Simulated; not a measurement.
# C2H8FInOSi: single points with varied inputs

Aim: run C2H8FInOSi under a spread of inputs, and see what each costs and gives.

Method: the settings change from run to run; program: unnamed code, Gaussian basis.

## Step 1: The relaxed structure

The geometry comes from an earlier relaxation with PBE0-D4 in a triple-zeta def2 set; it is a stationary point, not always the lowest conformer. In takes a core potential in def2 sets; no spin-orbit term is included.

SMILES `CO[SiH2][CH](F)[InH2]`, 14 atoms, charge 0, spin multiplicity 1.

Atoms are counted from 1 here; the program's logs count them from 0.

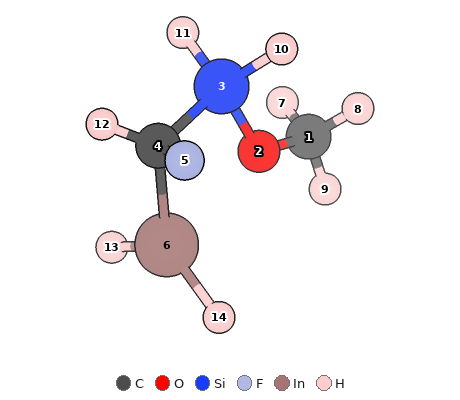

The structure; carbon dark grey, oxygen red, silicon blue, fluorine light blue, indium brown, hydrogen pink; atoms are numbered from 1 in the order of the file.

## Step 2: B97M-V/def2-mTZVP

Set apart from the defaults: charge -1, multiplicity 2, restricted open-shell orbitals, relativity set to none, the search for lower states set to full.

Contents of in.yaml:

```yaml
crystal:
  periodic: [false, false, false]
  atoms:
    - {symbol: C, position_ang: [-0.172306, -2.031080, 0.657257]}
    - {symbol: O, position_ang: [0.019826, -0.662695, 0.354213]}
    - {symbol: Si, position_ang: [0.622523, -0.080248, -1.108024]}
    - {symbol: C, position_ang: [0.429783, 1.743650, -0.805304]}
    - {symbol: F, position_ang: [1.642066, 2.378141, -0.499341]}
    - {symbol: In, position_ang: [-0.870195, 1.554252, 0.997608]}
    - {symbol: H, position_ang: [-0.907378, -2.480454, -0.017406]}
    - {symbol: H, position_ang: [0.770716, -2.579830, 0.577488]}
    - {symbol: H, position_ang: [-0.537014, -2.110080, 1.681467]}
    - {symbol: H, position_ang: [2.010054, -0.581515, -1.287548]}
    - {symbol: H, position_ang: [-0.259657, -0.605686, -2.187391]}
    - {symbol: H, position_ang: [-0.044101, 2.285507, -1.627122]}
    - {symbol: H, position_ang: [-2.558725, 1.303609, 0.739987]}
    - {symbol: H, position_ang: [-0.145601, 1.866421, 2.524108]}
basis:
  gaussian: {orbitals: def2-mTZVP}
total_charge: -1
magnetization: {spin_polarized: false, initial_magnetization: 1}
hamiltonian: {xc: {name: B97M-V}, pseudopotentials: {relativity: none}}
scf: {lower_state_search: full}
output: {forces: true}
```

Command:

```
dft run in.yaml --threads 2 --pin off --events-out ev --progress --plain --max-ram 22528MiB --backend cpu
```

What it wrote, cut to the lines that bear on the results:

```text
Functional definition: B97M-V
  name "B97M-V"
  cite "Mardirossian & Head-Gordon, J. Chem. Phys. 142, 074111 (2015) doi:10.1063/1.4907719"
  cite "Becke, J. Chem. Phys. 107, 8554 (1997) doi:10.1063/1.475007"
  cite "Vydrov & Van Voorhis, J. Chem. Phys. 133, 244103 (2010) doi:10.1063/1.3521275"
  # Of w^i u^j: cxij and so on, Table III.
[...]
  gx(w, u) = cx00 + cx01*u + cx02*u^2 + (cx10 + cx11*u)*w
  gss(w, u) = css00 + css02*u^2 + css10*w + (css32*w^3 + css42*w^4)*u^2
  gos(w, u) = cos00 + cos01*u + cos03*u^3 + cos10*w + cos32*w^3*u^2
[...]
      + integral(e_c_pw_mod_opposite_spin*gos(b97_w_opposite, b97_u_opposite)) + vv10(b, c)
1593 factors; their error is unknown
[...]
mean field -20018.42360162 eV, -735.6634983846 hartree, gradient 2.1e-5 eV, S^2 0.750000; 8 other end points of the search recorded, 0 dependent functions left out
[...]
reference -20018.42370773 eV, -735.6635022842 hartree; 37, 36 occupied and 126, 127 virtual orbitals, 1593 factors
Total energy: -20018.42370773 eV, -735.6635022842 hartree
Atom 0 at    -0.172306    -2.031080     0.657257 Å, force     0.080779    -0.039888    -0.093509 eV/Å
Atom 1 at     0.019826    -0.662695     0.354213 Å, force     0.176628    -0.209137     0.054714 eV/Å
Atom 2 at     0.622523    -0.080248    -1.108024 Å, force     0.179795     0.209762    -0.344201 eV/Å
Atom 3 at     0.429783     1.743650    -0.805304 Å, force    -0.513561    -0.474318    -0.333509 eV/Å
Atom 4 at     1.642066     2.378141    -0.499341 Å, force     0.559150     0.294447     0.053582 eV/Å
Atom 5 at    -0.870195     1.554252     0.997608 Å, force    -0.369534     1.068615     0.180167 eV/Å
Atom 6 at    -0.907378    -2.480454    -0.017406 Å, force     0.032827    -0.026005     0.022478 eV/Å
Atom 7 at     0.770716    -2.579830     0.577488 Å, force    -0.050735    -0.025424    -0.023724 eV/Å
Atom 8 at    -0.537014    -2.110080     1.681467 Å, force    -0.038292     0.102235     0.021427 eV/Å
Atom 9 at     2.010054    -0.581515    -1.287548 Å, force     0.192884    -0.267495     0.030034 eV/Å
Atom 10 at    -0.259657    -0.605686    -2.187391 Å, force    -0.075302    -0.131178    -0.185729 eV/Å
Atom 11 at    -0.044101     2.285507    -1.627122 Å, force     0.051291    -0.089976     0.147692 eV/Å
Atom 12 at    -2.558725     1.303609     0.739987 Å, force    -0.459505    -0.244414    -0.039857 eV/Å
Atom 13 at    -0.145601     1.866421     2.524108 Å, force     0.233575    -0.167224     0.510434 eV/Å
Dipole moment:     0.133841    -0.741775    -0.262416 e Å
```

Run time: 2 min. Hardware: 2 threads of AMD EPYC 7R13, shared host; peak memory 0.84 GiB.

Largest force 1.145 eV/Å.

## Step 3: wPBEh/def2-mTZVPP

This run has atoms shaken by 0.15 Å, relativity set to none, high accuracy.

Contents of in.yaml:

```yaml
crystal:
  periodic: [false, false, false]
  atoms:
    - {symbol: C, position_ang: [0.072459, -2.054711, 0.847886]}
    - {symbol: O, position_ang: [-0.026112, -0.711478, 0.417795]}
    - {symbol: Si, position_ang: [0.462480, -0.105499, -1.166923]}
    - {symbol: C, position_ang: [0.461995, 1.552796, -0.539093]}
    - {symbol: F, position_ang: [1.605460, 2.339235, -0.777722]}
    - {symbol: In, position_ang: [-0.777644, 1.506178, 1.094736]}
    - {symbol: H, position_ang: [-0.785236, -2.117414, 0.296654]}
    - {symbol: H, position_ang: [0.801723, -2.480811, 0.577998]}
    - {symbol: H, position_ang: [-0.536871, -1.833057, 1.521995]}
    - {symbol: H, position_ang: [1.980827, -0.742908, -1.201981]}
    - {symbol: H, position_ang: [-0.079353, -0.784749, -2.085607]}
    - {symbol: H, position_ang: [-0.188770, 2.246467, -1.646902]}
    - {symbol: H, position_ang: [-2.686207, 1.392621, 0.516957]}
    - {symbol: H, position_ang: [0.066072, 2.190585, 2.548747]}
basis:
  gaussian: {orbitals: def2-mTZVPP}
hamiltonian: {xc: {name: wPBEh}, pseudopotentials: {relativity: none}}
accuracy: high
```

The command is unchanged.

What it wrote, cut to the lines that bear on the results:

```text
Functional definition: wPBEh
  name "wPBEh"
  cite "Heyd, Scuseria & Ernzerhof, J. Chem. Phys. 118, 8207 (2003) doi:10.1063/1.1564060"
  cite "Krukau, Vydrov, Izmaylov & Scuseria, J. Chem. Phys. 125, 224106 (2006) doi:10.1063/1.2404663"
  cite "Heyd & Scuseria, J. Chem. Phys. 120, 7274 (2004) doi:10.1063/1.1668634"
  cite "Ernzerhof & Perdew, J. Chem. Phys. 109, 3313 (1998) doi:10.1063/1.476928"
  cite "Perdew, Burke & Ernzerhof, Phys. Rev. Lett. 77, 3865 (1996) doi:10.1103/PhysRevLett.77.3865"
  parent pbe
[...]
4176 factors; integrals over basis functions are off by at most 1.4e-8 eV
146 factors; integrals over basis functions are off by at most 1.6e-9 eV
[...]
mean field -20004.80975466 eV, -735.1631987367 hartree, gradient 1.9e-8 eV, S^2 0.000000; 0 other end points of the search recorded, 0 dependent functions left out
reference -20004.80976117 eV, -735.1631989759 hartree; 36, 36 occupied and 153, 153 virtual orbitals, 4176 factors
Total energy: -20004.80976117 eV, -735.1631989759 hartree
```

Run time: 24 s. Hardware: 2 threads of AMD EPYC 7R13, shared host; peak memory 1.4 GiB.

## Step 4: BLYP/def2-TZVP

Options: coordinates scaled by 1.05, D4 dispersion.

Contents of in.yaml:

```yaml
crystal:
  periodic: [false, false, false]
  atoms:
    - {symbol: C, position_ang: [-0.180921, -2.132634, 0.690120]}
    - {symbol: O, position_ang: [0.020817, -0.695830, 0.371924]}
    - {symbol: Si, position_ang: [0.653649, -0.084260, -1.163425]}
    - {symbol: C, position_ang: [0.451272, 1.830832, -0.845569]}
    - {symbol: F, position_ang: [1.724169, 2.497048, -0.524309]}
    - {symbol: In, position_ang: [-0.913704, 1.631964, 1.047488]}
    - {symbol: H, position_ang: [-0.952747, -2.604477, -0.018276]}
    - {symbol: H, position_ang: [0.809252, -2.708822, 0.606362]}
    - {symbol: H, position_ang: [-0.563865, -2.215584, 1.765540]}
    - {symbol: H, position_ang: [2.110557, -0.610591, -1.351926]}
    - {symbol: H, position_ang: [-0.272640, -0.635970, -2.296761]}
    - {symbol: H, position_ang: [-0.046306, 2.399783, -1.708479]}
    - {symbol: H, position_ang: [-2.686662, 1.368790, 0.776986]}
    - {symbol: H, position_ang: [-0.152881, 1.959742, 2.650313]}
basis:
  gaussian: {orbitals: def2-TZVP}
hamiltonian: {xc: {name: BLYP}, dispersion: d4}
output: {forces: true}
```

The command is unchanged.

What it wrote, cut to the lines that bear on the results:

```text
Functional definition: BLYP
  name "BLYP"
  cite "Becke, Phys. Rev. A 38, 3098 (1988) doi:10.1103/PhysRevA.38.3098"
  cite "Lee, Yang & Parr, Phys. Rev. B 37, 785 (1988) doi:10.1103/PhysRevB.37.785"
[...]
1659 factors; their error is unknown
[...]
mean field -20019.18727505 eV, -735.6915628657 hartree, gradient 3.2e-5 eV, S^2 0.000000; 0 other end points of the search recorded, 0 dependent functions left out
[...]
reference -20019.18776545 eV, -735.6915808876 hartree; 36, 36 occupied and 223, 223 virtual orbitals, 1659 factors
Total energy: -20019.89805474 eV, -735.7176835374 hartree
Atom 0 at    -0.180921    -2.132634     0.690120 Å, force    -0.030886    -0.381301     0.006487 eV/Å
Atom 1 at     0.020817    -0.695830     0.371924 Å, force     0.234178    -0.426820    -0.723903 eV/Å
Atom 2 at     0.653649    -0.084260    -1.163425 Å, force    -0.057665    -0.146026     0.331218 eV/Å
[...]
Atom 4 at     1.724169     2.497048    -0.524309 Å, force    -1.002282    -0.568485    -0.294486 eV/Å
Atom 5 at    -0.913704     1.631964     1.047488 Å, force     0.002218     0.012046     0.102600 eV/Å
Atom 6 at    -0.952747    -2.604477    -0.018276 Å, force     0.926536     0.632082     0.818527 eV/Å
Atom 7 at     0.809252    -2.708822     0.606362 Å, force    -1.163009     0.765314     0.075086 eV/Å
Atom 8 at    -0.563865    -2.215584     1.765540 Å, force     0.477691     0.244774    -1.323545 eV/Å
Atom 9 at     2.110557    -0.610591    -1.351926 Å, force    -0.988615     0.348834     0.148703 eV/Å
Atom 10 at    -0.272640    -0.635970    -2.296761 Å, force     0.600959     0.382287     0.762456 eV/Å
Atom 11 at    -0.046306     2.399783    -1.708479 Å, force     0.700139    -0.637879     1.022915 eV/Å
Atom 12 at    -2.686662     1.368790     0.776986 Å, force     0.622549     0.087304     0.084610 eV/Å
Atom 13 at    -0.152881     1.959742     2.650313 Å, force    -0.272314    -0.129597    -0.570573 eV/Å
Dipole moment:    -0.208441    -0.564503    -0.144054 e Å
```

Run time: 8 s. Hardware: 2 threads of AMD EPYC 7R13, shared host; peak memory 0.43 GiB.

Largest force 1.428 eV/Å, dipole 2.97 D.

## Step 5: wB97X-V/def2-SVP

Set apart from the defaults: coordinates scaled by 1.25, a grid of angular degree 23, relativity set to scalar, the search for lower states set to light.

Contents of in.yaml:

```yaml
crystal:
  periodic: [false, false, false]
  atoms:
    - {symbol: C, position_ang: [-0.215382, -2.538850, 0.821571]}
    - {symbol: O, position_ang: [0.024782, -0.828369, 0.442767]}
    - {symbol: Si, position_ang: [0.778154, -0.100310, -1.385030]}
    - {symbol: C, position_ang: [0.537229, 2.179562, -1.006630]}
    - {symbol: F, position_ang: [2.052582, 2.972676, -0.624177]}
    - {symbol: In, position_ang: [-1.087743, 1.942815, 1.247010]}
    - {symbol: H, position_ang: [-1.134223, -3.100568, -0.021757]}
    - {symbol: H, position_ang: [0.963395, -3.224788, 0.721860]}
    - {symbol: H, position_ang: [-0.671267, -2.637600, 2.101833]}
    - {symbol: H, position_ang: [2.512568, -0.726894, -1.609435]}
    - {symbol: H, position_ang: [-0.324571, -0.757108, -2.734239]}
    - {symbol: H, position_ang: [-0.055126, 2.856884, -2.033903]}
    - {symbol: H, position_ang: [-3.198407, 1.629512, 0.924984]}
    - {symbol: H, position_ang: [-0.182002, 2.333026, 3.155135]}
basis:
  gaussian: {orbitals: def2-SVP, final_grid: {core_spheres: 8, valence_spheres: 7, degree: 23}}
hamiltonian: {xc: {name: wB97X-V}, pseudopotentials: {relativity: scalar}}
scf: {lower_state_search: light}
output: {forces: true}
```

The command is unchanged.

What it wrote, cut to the lines that bear on the results:

```text
Functional definition: wB97X-V
  name "wB97X-V"
  cite "Mardirossian & Head-Gordon, Phys. Chem. Chem. Phys. 16, 9904 (2014) doi:10.1039/C3CP54374A"
  cite "Becke, J. Chem. Phys. 107, 8554 (1997) doi:10.1063/1.475007"
  cite "Vydrov & Van Voorhis, J. Chem. Phys. 133, 244103 (2010) doi:10.1063/1.3521275"
[...]
      + integral(e_c_pw_opposite_spin*poly(b97_u_opposite, cos0, cos1)) + vv10(b, c)
1473 factors; integrals over basis functions are off by at most 1.3e-3 eV
419 factors; integrals over basis functions are off by at most 1.2e-5 eV
[...]
mean field -20014.20921161 eV, -735.5086224086 hartree, gradient 2.7e-5 eV, S^2 0.000000; 0 other end points of the search recorded, 0 dependent functions left out
[...]
reference -20014.20920836 eV, -735.5086222889 hartree; 36, 36 occupied and 104, 104 virtual orbitals, 1473 factors
Total energy: -20014.20920836 eV, -735.5086222889 hartree
[...]
Atom 4 at     2.052582     2.972676    -0.624177 Å, force    -4.395995    -2.505532    -1.279607 eV/Å
Atom 5 at    -1.087743     1.942815     1.247010 Å, force     0.333988    -0.224330     0.039141 eV/Å
Atom 6 at    -1.134223    -3.100568    -0.021757 Å, force     3.120730     2.116987     2.770466 eV/Å
Atom 7 at     0.963395    -3.224788     0.721860 Å, force    -3.926635     2.554306     0.268424 eV/Å
Atom 8 at    -0.671267    -2.637600     2.101833 Å, force     1.593514     0.731910    -4.419425 eV/Å
Atom 9 at     2.512568    -0.726894    -1.609435 Å, force    -3.134457     1.103049     0.439765 eV/Å
Atom 10 at    -0.324571    -0.757108    -2.734239 Å, force     1.902453     1.192137     2.390600 eV/Å
Atom 11 at    -0.055126     2.856884    -2.033903 Å, force     2.352510    -2.243652     3.221820 eV/Å
Atom 12 at    -3.198407     1.629512     0.924984 Å, force     2.491839     0.373575     0.304225 eV/Å
Atom 13 at    -0.182002     2.333026     3.155135 Å, force    -1.073703    -0.472890    -2.297502 eV/Å
Dipole moment:    -0.523018    -0.699777    -0.117777 e Å
```

Wall time 11 s (2 threads of AMD EPYC 7R13, shared host); peak memory 0.5 GiB.

Largest force 5.219 eV/Å, dipole 4.23 D.

(Continued in part 2 of 2.)
